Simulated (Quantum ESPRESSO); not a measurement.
# Bands of CsI along high-symmetry lines

CsI (space group Pm3̄m, No. 221), a = 4.567 Å. These bands were calculated in Quantum ESPRESSO with the PBE functional (a plane-wave cutoff of 1034 eV). Dots are the computed points. Zero is the top of the valence band.

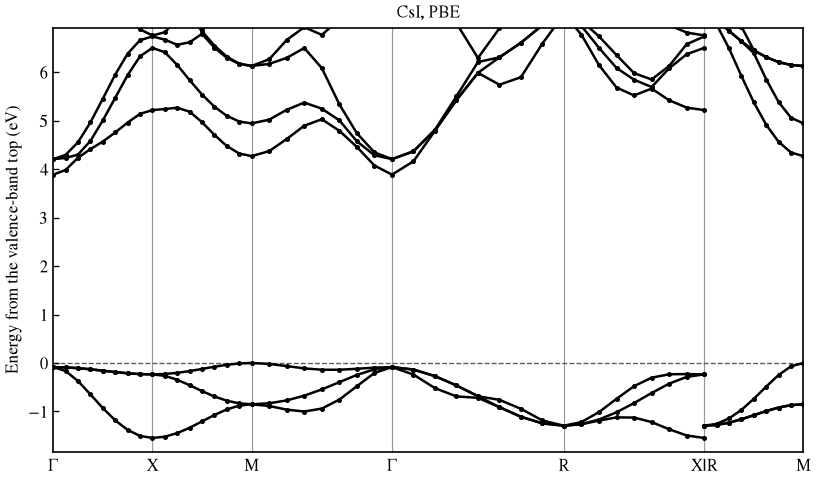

**Where on the path is the highest filled state?** At M.

**Where is the bottom of the conduction band?** At Γ.

**Is the gap on this path direct, and how large is it?** Indirect, 3.89 eV; the smallest vertical gap is 3.97 eV.

Gaps from PBE tend to fall short of measured ones, often by a third or more. The run leaves out spin–orbit coupling, which for I splits and shifts bands noticeably.

Measured cost of this study's runs, whether or not they are used above (Quantum ESPRESSO's pw.x, PBE, CsI, 2 atoms, cutoff 76 Ry), all on 4 MPI ranks of Arm Neoverse V1, shared host:

| run | k-mesh | wall time |
| --- | --- | --- |
| SCF | 4×4×4 | 7.7 s |
| bands at fixed density | – | 10 s |

Each time is that of one step. Some steps read the files of earlier runs, which need not all be listed here.

[This study's Quantum ESPRESSO runs used version 7.5.]
